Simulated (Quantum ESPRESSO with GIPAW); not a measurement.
**19F and 87Rb NMR of Rb2GeF6, calculated**

Wanted: NMR shieldings for each site of Rb2GeF6.

Program: Quantum ESPRESSO with GIPAW 8.0dev (patched build). Level of theory: DFT, PBEsol, plane-wave PAW (pslibrary 1.0.0 recipes), scalar-relativistic, GIPAW; a patched development version of the program. Results are calculated unless marked as measured.

### 1. The structure

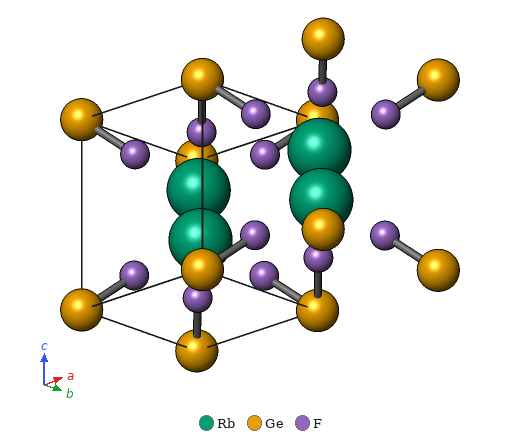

The starting structure, seen from a free direction (rubidium teal, germanium orange, fluorine purple). 2×1×1 cells are drawn. Bonds to atoms that aren't drawn are left out. Some periodic images of atoms are drawn too.

The cell is an entry of the Crystallography Open Database; it need not be the form that is stable at ambient conditions.

This structure had its atoms relaxed beforehand (DFT, PBEsol, plane-wave PAW (pslibrary 1.0.0 recipes), Quantum ESPRESSO with GIPAW), starting from the database entry, since shieldings follow bond lengths closely.

### 2. The SCF step

The shielding is a linear response of the occupied states, which this run provides. It is converged far beyond what an energy needs, since the response uses the wavefunctions themselves. No empty states are asked for: the response is solved without them. The mesh has a spacing of 0.44 Å⁻¹ at most. The PAW files were made with ld1.x from the pslibrary 1.0.0 recipes, with GIPAW reconstruction switched on (the recipe of F slightly mended, as the packaged one fails to give a sound file).

The input, scf.in:

```
&control
  calculation = 'scf'
  prefix = 'x'
  outdir = './tmp/'
  pseudo_dir = './'
/
&system
  ibrav = 0
  nat = 9
  ntyp = 3
  ecutwfc = 55
  ecutrho = 330
  nbnd = 37
/
&electrons
  conv_thr = 1.0d-10
  mixing_beta = 0.7
  electron_maxstep = 100
/
ATOMIC_SPECIES
  Rb 85.468 Rb.pbesol-spn-kjpaw_psl.1.0.0-gipaw.UPF
  Ge 72.630 Ge.pbesol-dn-kjpaw_psl.1.0.0-gipaw.UPF
  F 18.998 F.pbesol-n-kjpaw_psl.1.0.0-gipaw.UPF
CELL_PARAMETERS angstrom
  5.82000000 0.00000000 0.00000000
  -2.91000000 5.04026785 0.00000000
  0.00000000 0.00000000 4.79000000
ATOMIC_POSITIONS crystal
  Rb 0.66666667 0.33333333 0.29733435
  Rb 0.33333333 0.66666667 0.70266565
  Ge 0.00000000 0.00000000 0.00000000
  F 0.85034042 0.70068083 0.78622801
  F 0.29931917 0.14965958 0.78622801
  F 0.85034042 0.14965958 0.78622801
  F 0.70068083 0.85034042 0.21377199
  F 0.14965958 0.29931917 0.21377199
  F 0.14965958 0.85034042 0.21377199
K_POINTS automatic
  3 3 3 0 0 0
```

Launch:

```sh
$ mpirun -np 4 pw.x -nk 4 -in scf.in > scf.out
```

Output:

```text
using ibrav=0 with symmetry is DISCOURAGED, use correct ibrav instead

     bravais-lattice index     =            0
     lattice parameter (alat)  =      10.9982  a.u.
     unit-cell volume          =     948.2191 (a.u.)^3
     number of atoms/cell      =            9
     number of atomic types    =            3
     number of electrons       =        74.00
     number of Kohn-Sham states=           37
     kinetic-energy cutoff     =      55.0000  Ry
     charge density cutoff     =     330.0000  Ry
     scf convergence threshold =      1.0E-10
     mixing beta               =       0.7000
     number of iterations used =            8  plain     mixing
     Exchange-correlation= SLA-PW-PSX-PSC
                           (   1   4  10   8   0   0   0)
[...]
Rb                9.00    85.46800     Rb( 1.00)
     Ge               14.00    72.63000     Ge( 1.00)
     F                 7.00    18.99800     F ( 1.00)

     12 Sym. Ops., with inversion, found
[...]
number of k points=     7
[...]
Dense  grid:    95861 G-vectors     FFT dimensions: (  64,  64,  54)

     Smooth grid:    52075 G-vectors     FFT dimensions: (  54,  54,  45)

     Check: negative core charge=   -0.000003

     Initial potential from superposition of free atoms

     starting charge      73.9551, renormalised to      74.0000
     Starting wfcs are   49 randomized atomic wfcs

     Self-consistent Calculation

     iteration #  1     ecut=    55.00 Ry     beta= 0.70
     Davidson diagonalization with overlap
     ethr =  1.00E-02,  avg # of iterations =  2.0

     total energy              =   -1137.83555320 Ry
     estimated scf accuracy    <       0.96712864 Ry

     iteration #  2     ecut=    55.00 Ry     beta= 0.70
     Davidson diagonalization with overlap
     ethr =  1.31E-03,  avg # of iterations =  3.0

     total energy              =   -1138.13929142 Ry
     estimated scf accuracy    <       0.93063749 Ry

     iteration #  3     ecut=    55.00 Ry     beta= 0.70
     Davidson diagonalization with overlap
     ethr =  1.26E-03,  avg # of iterations =  2.0

     total energy              =   -1138.30405397 Ry
     estimated scf accuracy    <       0.00687872 Ry

[...]
total energy              =   -1138.30981589 Ry
[...]
iteration #  9     ecut=    55.00 Ry     beta= 0.70
     Davidson diagonalization with overlap
     ethr =  8.26E-11,  avg # of iterations =  4.4

     total energy              =   -1138.30981594 Ry
     estimated scf accuracy    <       0.00000004 Ry

     iteration # 10     ecut=    55.00 Ry     beta= 0.70
     Davidson diagonalization with overlap
     ethr =  5.28E-11,  avg # of iterations =  2.3

     End of self-consistent calculation
     [one-electron energies left out]

!    total energy              =   -1138.30981594 Ry
     total all-electron energy =    -17308.518344 Ry
     estimated scf accuracy    <          1.9E-11 Ry

     The total energy is the sum of the following terms:
     one-electron contribution =    -383.19699113 Ry
     hartree contribution      =     237.78798374 Ry
     xc contribution           =    -134.32322477 Ry
     ewald contribution        =    -323.34415546 Ry
     one-center paw contrib.   =    -535.23342833 Ry

     convergence has been achieved in  10 iterations
[...]
JOB DONE.
```

Wall time 26 s (4 MPI ranks of Arm Neoverse V1, shared host); peak memory 0.82 GiB; 1.7 min of CPU time.

It converged in 10 cycles to an estimated accuracy of 2e-11 Ry, on 7 irreducible k-points.

### 3. GIPAW: job nmr

The job finds the current that a weak uniform field induces (applied as a long wave, q_gipaw) and the field that this current makes at each nucleus. On atoms with p or d valence electrons much of the paramagnetic part arises close to the nucleus, where the PAW partial waves rebuild the true states. pawproj makes the reconstruction use the PAW data sets' own projectors.

The input, nmr.in:

```
&inputgipaw
  job = 'nmr'
  prefix = 'x'
  tmp_dir = './tmp/'
  restart_mode = 'from_scratch'
  verbosity = 'low'
  q_gipaw = 0.01
  spline_ps = .true.
  conv_threshold = 1.0d-11
  use_nmr_macroscopic_shape = .false.
  pawproj(1) = .true.
  pawproj(2) = .true.
  pawproj(3) = .true.
/
```

Launch:

```sh
$ mpirun -np 4 gipaw.x -in nmr.in > nmr.out
```

Output:

```text
[banner, memory and clock lines left out]
[a note of our patched build left out]

     Parallelizing q-star over 1 images

     IMPORTANT: XC functional enforced from input :
     Exchange-correlation= PBESOL
                           (   1   4  10   8   0   0   0)
     Any further DFT definition will be discarded
     Please, verify this is what you really want

     Check: negative core charge=   -0.000003
[...]
projs nearly linearly dependent: l=0  n1,n2= 1, 2  s=  0.99580793
[...]
WARNING: some symmetry operations do not permute x, y and z, so the susceptibility and the shape term are
     wrong: all shieldings move alike (in wurtzite BN nosym gave 13 and 6 ppm more at 3 and 6 points an axis).
     Run pw.x with nosym, and raise the mesh until the susceptibility stays

     alpha_pv=     45.0817 eV

     spline_ps is .false., expect some extrapolation errors

     q-space interpolation up to    66.00 Rydberg

     GIPAW job: nmr
     NMR macroscopic correction: no
[...]
Computing the magnetic susceptibility     isolve=0    ethr=  0.1000E-10
     Starting from scratch
     k-point #    1 of     7      pool #  1    cpu time:       1.7
[...]
End of magnetic susceptibility calculation

     f-sum rule (1st term):
           -60.5784          0.0000          0.0000
            -0.0000        -60.5784          0.0000
             0.0000          0.0000        -60.5650

     f-sum rule (2nd term):
            -2.2887         -0.0000          0.0000
            -0.0000         -2.2887         -0.0000
             0.0000         -0.0000         -2.3033

     f-sum rule (should be   -62.8490):
           -62.8670          0.0000          0.0000
            -0.0000        -62.8670         -0.0000
             0.0000          0.0000        -62.8683

[... susceptibilities left out ...]
     Contributions to the NMR chemical shifts: -------------------------------

     Macroscopic shape contribution in ppm:                    0.00
             0.0000          0.0000          0.0000
             0.0000          0.0000          0.0000
             0.0000          0.0000          0.0000

     Core contribution in ppm:

     Atom  1  Rb  pos: (  0.500000  0.288675  0.244713)  core sigma:        3326.77
     Atom  2  Rb  pos: ( -0.000000  0.577350  0.578311)  core sigma:        3326.77
     Atom  3  Ge  pos: (  0.000000  0.000000  0.000000)  core sigma:        2450.56
     Atom  4  F   pos: (  0.500000  0.606807  0.647085)  core sigma:         305.83
     Atom  5  F   pos: (  0.224489  0.129609  0.647085)  core sigma:         305.83
     Atom  6  F   pos: (  0.775511  0.129609  0.647085)  core sigma:         305.83
     Atom  7  F   pos: (  0.275511  0.736416  0.175939)  core sigma:         305.83
     Atom  8  F   pos: ( -0.000000  0.259218  0.175939)  core sigma:         305.83
     Atom  9  F   pos: ( -0.275511  0.736416  0.175939)  core sigma:         305.83

     Bare contribution in ppm:

     Atom  1  Rb  pos: (  0.500000  0.288675  0.244713)  bare sigma:         110.09
[...]
Atom  2  Rb  pos: ( -0.000000  0.577350  0.578311)  bare sigma:         110.09
[...]
Atom  3  Ge  pos: (  0.000000  0.000000  0.000000)  bare sigma:          26.04
[...]
Atom  4  F   pos: (  0.500000  0.606807  0.647085)  bare sigma:          76.76
[...]
Atom  5  F   pos: (  0.224489  0.129609  0.647085)  bare sigma:          76.76
[...]
Atom  6  F   pos: (  0.775511  0.129609  0.647085)  bare sigma:          76.76
[...]
Atom  7  F   pos: (  0.275511  0.736416  0.175939)  bare sigma:          76.76
[...]
Atom  8  F   pos: ( -0.000000  0.259218  0.175939)  bare sigma:          76.76
[...]
Atom  9  F   pos: ( -0.275511  0.736416  0.175939)  bare sigma:          76.76
[...]
Diamagnetic contribution in ppm:

     Atom  1  Rb  pos: (  0.500000  0.288675  0.244713)  dia sigma:         -15.98
[...]
Atom  2  Rb  pos: ( -0.000000  0.577350  0.578311)  dia sigma:         -15.98
[...]
Atom  3  Ge  pos: (  0.000000  0.000000  0.000000)  dia sigma:         283.99
[...]
Atom  4  F   pos: (  0.500000  0.606807  0.647085)  dia sigma:          42.94
[...]
Atom  5  F   pos: (  0.224489  0.129609  0.647085)  dia sigma:          42.94
[...]
Atom  6  F   pos: (  0.775511  0.129609  0.647085)  dia sigma:          42.94
[...]
Atom  7  F   pos: (  0.275511  0.736416  0.175939)  dia sigma:          42.94
[...]
Atom  8  F   pos: ( -0.000000  0.259218  0.175939)  dia sigma:          42.94
[...]
Atom  9  F   pos: ( -0.275511  0.736416  0.175939)  dia sigma:          42.94
[...]
Paramagnetic contribution in ppm:

     Atom  1  Rb  pos: (  0.500000  0.288675  0.244713)  para sigma:        -967.20
[...]
Atom  2  Rb  pos: ( -0.000000  0.577350  0.578311)  para sigma:        -967.20
[...]
Atom  3  Ge  pos: (  0.000000  0.000000  0.000000)  para sigma:          -0.26
[...]
Atom  4  F   pos: (  0.500000  0.606807  0.647085)  para sigma:         126.28
[...]
Atom  5  F   pos: (  0.224489  0.129609  0.647085)  para sigma:         126.28
[...]
Atom  6  F   pos: (  0.775511  0.129609  0.647085)  para sigma:         126.28
[...]
Atom  7  F   pos: (  0.275511  0.736416  0.175939)  para sigma:         126.28
[...]
Atom  8  F   pos: ( -0.000000  0.259218  0.175939)  para sigma:         126.28
[...]
Atom  9  F   pos: ( -0.275511  0.736416  0.175939)  para sigma:         126.28
[...]
Paramagnetic US occ-occ contribution in ppm:

     Atom  1  Rb  pos: (  0.500000  0.288675  0.244713)  para_oo sigma:          -2.80
[...]
Atom  2  Rb  pos: ( -0.000000  0.577350  0.578311)  para_oo sigma:          -2.80
[...]
Atom  3  Ge  pos: (  0.000000  0.000000  0.000000)  para_oo sigma:         -13.44
[...]
Atom  4  F   pos: (  0.500000  0.606807  0.647085)  para_oo sigma:          -0.78
[...]
Atom  5  F   pos: (  0.224489  0.129609  0.647085)  para_oo sigma:          -0.78
[...]
Atom  6  F   pos: (  0.775511  0.129609  0.647085)  para_oo sigma:          -0.78
[...]
Atom  7  F   pos: (  0.275511  0.736416  0.175939)  para_oo sigma:          -0.78
[...]
Atom  8  F   pos: ( -0.000000  0.259218  0.175939)  para_oo sigma:          -0.78
[...]
Atom  9  F   pos: ( -0.275511  0.736416  0.175939)  para_oo sigma:          -0.78
[...]
Paramagnetic US L_R Q_R contribution in ppm:

     Atom  1  Rb  pos: (  0.500000  0.288675  0.244713)  para_lq sigma:         717.64
[...]
Atom  2  Rb  pos: ( -0.000000  0.577350  0.578311)  para_lq sigma:         717.64
[...]
Atom  3  Ge  pos: (  0.000000  0.000000  0.000000)  para_lq sigma:       -1211.78
[...]
Atom  4  F   pos: (  0.500000  0.606807  0.647085)  para_lq sigma:        -327.27
[...]
Atom  5  F   pos: (  0.224489  0.129609  0.647085)  para_lq sigma:        -327.27
[...]
Atom  6  F   pos: (  0.775511  0.129609  0.647085)  para_lq sigma:        -327.27
[...]
Atom  7  F   pos: (  0.275511  0.736416  0.175939)  para_lq sigma:        -327.27
[...]
Atom  8  F   pos: ( -0.000000  0.259218  0.175939)  para_lq sigma:        -327.27
[...]
Atom  9  F   pos: ( -0.275511  0.736416  0.175939)  para_lq sigma:        -327.27
[...]
Total NMR chemical shifts in ppm: ---------------------------------------
     (adopting the Simpson convention for anisotropy and asymmetry)-----------

     Atom  1  Rb  pos: (  0.500000  0.288675  0.244713)  Total sigma:        3168.52
          3180.1489         -0.0000         -0.0000
            -0.0000       3180.1489          0.0000
             0.0000         -0.0000       3145.2521

     Rb      1    anisotropy:    -34.90    eta:    0.0000
[...]
Atom  2  Rb  pos: ( -0.000000  0.577350  0.578311)  Total sigma:        3168.52
[... its tensor is left out ...]
     Atom  3  Ge  pos: (  0.000000  0.000000  0.000000)  Total sigma:        1535.11
          1538.6343          0.0000         -0.0000
            -0.0000       1538.6343          0.0000
            -0.0000          0.0000       1528.0651

     Ge      3    anisotropy:    -10.57    eta:    0.0000
[...]
Atom  4  F   pos: (  0.500000  0.606807  0.647085)  Total sigma:         223.74
           180.6020         -0.0000         -0.0000
            -0.0000        270.4972         79.0813
            -0.0000         79.2343        220.1357

     F       4    anisotropy:    156.96    eta:    0.1754
[...]
Atom  5  F   pos: (  0.224489  0.129609  0.647085)  Total sigma:         223.74
[... its tensor is left out ...]
     Atom  6  F   pos: (  0.775511  0.129609  0.647085)  Total sigma:         223.74
[... its tensor is left out ...]
     Atom  7  F   pos: (  0.275511  0.736416  0.175939)  Total sigma:         223.74
[... its tensor is left out ...]
     Atom  8  F   pos: ( -0.000000  0.259218  0.175939)  Total sigma:         223.74
[... its tensor is left out ...]
     Atom  9  F   pos: ( -0.275511  0.736416  0.175939)  Total sigma:         223.74
[... its tensor is left out ...]
```

Wall time 4.6 min (4 MPI ranks); peak memory 0.5 GiB.

The f-sum rule is met to 0.019 of 62.8 (0.03 %). Converged shieldings require that this miss be small, but a small miss does not prove them. gipaw.x warns that with these symmetry operations the susceptibility and the shape term are unreliable; the other terms are not touched.

From the symmetric part of each tensor, with principal values σ11 ≤ σ22 ≤ σ33: σ_iso is their mean, the span is σ33 − σ11 and the skew 3(σ_iso − σ22)/span. (gipaw.x prints an anisotropy in another convention.)

```tsv
site	atom no.	atoms in cell	σ_iso (ppm)	span (ppm)	skew
Rb	1	2	3169	35	-1.00
Ge	3	1	1535	11	-1.00
F	4	6	223.7	166.1	0.78
```

The macroscopic shape term is switched off. For a spherical sample the valence susceptibility of this run would add about 8 ppm to every site, a rough estimate, since the susceptibility converges slowly and lacks part of the PAW terms, above all in hexagonal and trigonal cells. Differences within the crystal don't depend on it, but shieldings of different compounds can't be compared to better than a few ppm without it.

An axis of order three or more runs through Rb and Ge, so two principal values coincide and the skew is ±1. In this run the largest span is that of F (site symmetry m), with principal values 162.3, 180.6 and 328.4 ppm. On F the most shielded direction lies along its short bond to Ge: a field along the bond can't mix the bonding orbital with those across it, so the paramagnetic term is smallest there.

87Rb and 73Ge also have a quadrupolar coupling here. It is not given: on PAW files the efg job of this gipaw.x leaves out the augmentation charge of neighbouring atoms and can miss by tens of per cent.

### 4. NMR parameters by site

Covalently bonded atoms count as neighbours within 1.18 times the sum of their radii. Otherwise a cation's neighbours lie within 1.2 times its shortest bond (1.3 for large cations, each anion's radius taken off where they differ), and an anion's are the cations that count it.

```tsv
site	atom no.	atoms in cell	surroundings	bonds (Å)	σ_iso (ppm)
Rb	1	2	RbF12	2.94 to 3.07	3169
Ge	3	1	GeF6	1.823	1535
F	4	6	bound to GeRb4	1.82 to 3.07	223.7
```

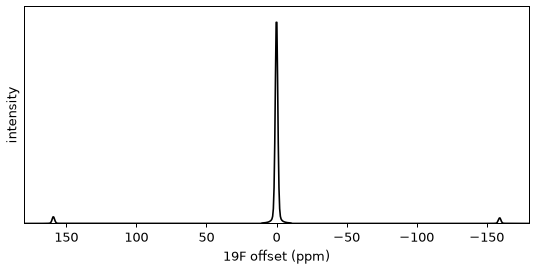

Simulated spectrum: 19F MAS at 60 kHz, 9.4 T (376.7 MHz), lines broadened by 2 ppm; the axis counts ppm from the isotropic position of F, as −Δσ; rigid lattice, with dipolar and J couplings left out. Lines over 1.5 % of the strongest (ppm: area): 159.3: 0.03, 0.0: 1.00, -159.3: 0.03. Spinning sidebands lie 159.3 ppm apart.

### 5. Cost against result

Each row names what was changed: another mesh tests the sampling of the zone; another cutoff tests the basis.

Changes of σ_iso (ppm) against the run above (PBEsol, cutoffs 55 and 330 Ry, mesh 3×3×3, 20 min). Times are CPU times of pw.x and gipaw.x together, on 4 MPI ranks of Arm Neoverse V1, shared host; on a shared host they are rough. A run is marked as doubtful where the f-sum miss passes 0.015 electrons, or that much for each three atoms in larger cells (with Tl, Pb, Hg, Bi or Sn a third of that, or a mesh spacing over 0.26 Å⁻¹), or where the susceptibility is unphysically large.

```tsv
run	CPU time	f-sum miss	Rb	Ge	F
mesh 4×4×4	36 min	0.015	+1.5	+0.2	+0.7
cutoffs 35 and 320 Ry (marked)	9.8 min	0.25	-2.4	-21.9	+4.6
```

The largest move is -21.9 ppm, on Ge, from cutoffs 35 and 320 Ry.

### 6. What came out

| Item | Value |
| --- | --- |
| 19F shielding without shape term | 223.7 ppm |
| 87Rb shielding without shape term | 3169 ppm |
| 73Ge shielding without shape term | 1535 ppm |

19F has one site (bound to GeRb4), with isotropic shielding 223.7 ppm (shape term left out). A shift needs a reference, δ = σ_ref − σ, fixed on measured compounds; for 19F of this kind at this level too few were at hand, or they scattered too widely about a line, so none is given. Going to mesh 4×4×4 changes no isotropic shielding by more than 1.6 ppm, a first measure of the error left in that respect. A higher cutoff was not carried through on these files. The scalar-relativistic files are used with non-relativistic response operators, which weighs most on the heavy atoms' own shieldings. This build of gipaw.x prints that it is not audited and that its numbers are no references by themselves. It also reports spline_ps as false although the input sets it; why was not traced.

[Banner, clock, file and message-heading lines were taken out of the pw.x and gipaw.x logs.]

[Logs are printed without paths, hosts, clocks, repeated set-up lines and the standing remarks that a program may print on its own settings, such as how far it seeks lower states.]

[Hosts, paths, dates, database ids (printed as entryN), source tags and the programs' standing remarks are cut or masked in the printed files.]

[Where no reference line passes its bar on scatter, no shift is given, so a measured shift of this compound may stand uncompared.]
